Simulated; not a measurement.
# La₃Tl in the zone of its parent lattice

La₃Tl, cubic, space group Pm3̄m (No. 221), a = 5.060 Å. Its primitive cell is four times as large as that of a simpler lattice with one atom a cell, if the elements that take turns on its sites are counted as one. Each dot is a state; its area is the share of a small-cell state that it holds at that k. Computed with LDA+U (a plane-wave cutoff of 420 eV and 8 × 8 × 8 k-points). Zero is the Fermi level. Labels are those of the small cell's zone, taken as ideal.

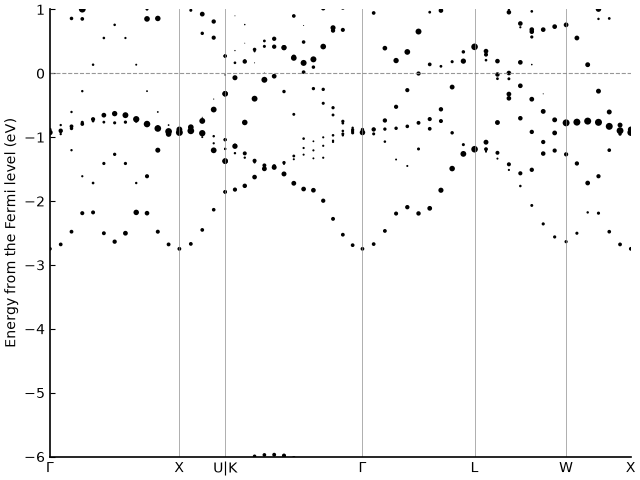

Between −5.0 eV and the Fermi level, 10 % of the weight lies in levels that hold at least 0.8 of a state (levels at one energy counted together), and 66 % in levels under half. So most of the filled weight in this range is shared among several levels. Deeper bands aren't counted, and may be mixed less or more.

Spin–orbit coupling is left out. It splits the 6p states of Tl by over 1 eV, so the real states there look different.

Cost of the run (SCF, states at listed k-points, bands and DOS, LDA+U, La3Tl, 4 atoms, k-mesh 8×8×8, cutoff 420 eV, dense mesh 10×10×10): 21 s of wall time on 2 threads of Arm Neoverse V2, shared host.
